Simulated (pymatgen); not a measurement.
# X-ray and neutron powder patterns of KCrF₃

KCrF₃ in the monoclinic space group C2/m, with a = 7.977 Å, b = 8.575 Å, c = 5.826 Å and β = 133.1°. Both patterns were computed from this one structure by kinematic theory, for Co Kα radiation (1.7903 Å) and neutrons of 2.0775 Å (nuclear scattering alone). The axis Q = 4π sin θ/λ doesn’t depend on the wavelength, so lines of the same planes stand at the same place.

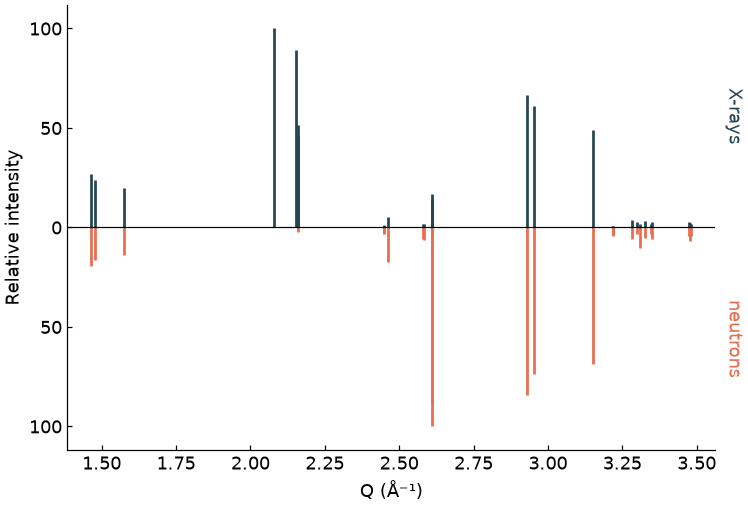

In the range that both cover, (021) (d = 3.020 Å) is the strongest line with X-rays and (222̄) (d = 2.406 Å) with neutrons. (222̄) goes from 17 % with X-rays to 100 % with neutrons. (200) goes from 51 % with X-rays to 3 % with neutrons. X-rays scatter from electrons, so Cr with 24 of them outweighs F with 9, and the atoms' scattering falls off towards high Q. Neutrons scatter from nuclei, without such a fall-off, and with scattering lengths that have nothing to do with the number of electrons: 3.6 fm for Cr, 3.7 fm for K and 5.7 fm for F. The X-ray pattern was computed with B factors of 0.8 to 0.9 Å², the neutron pattern with B factors of 0.4 to 0.7 Å². Both patterns are scaled to their strongest line in the range shown; lines under about 2 % are missing.

Measured cost of the runs behind these results (pymatgen, KCrF3), all on 1 thread of Arm Neoverse V2, shared host:

| run | wall time |
| --- | --- |
| X-ray powder pattern | 1.2 s |
| neutron powder pattern | 1.2 s |
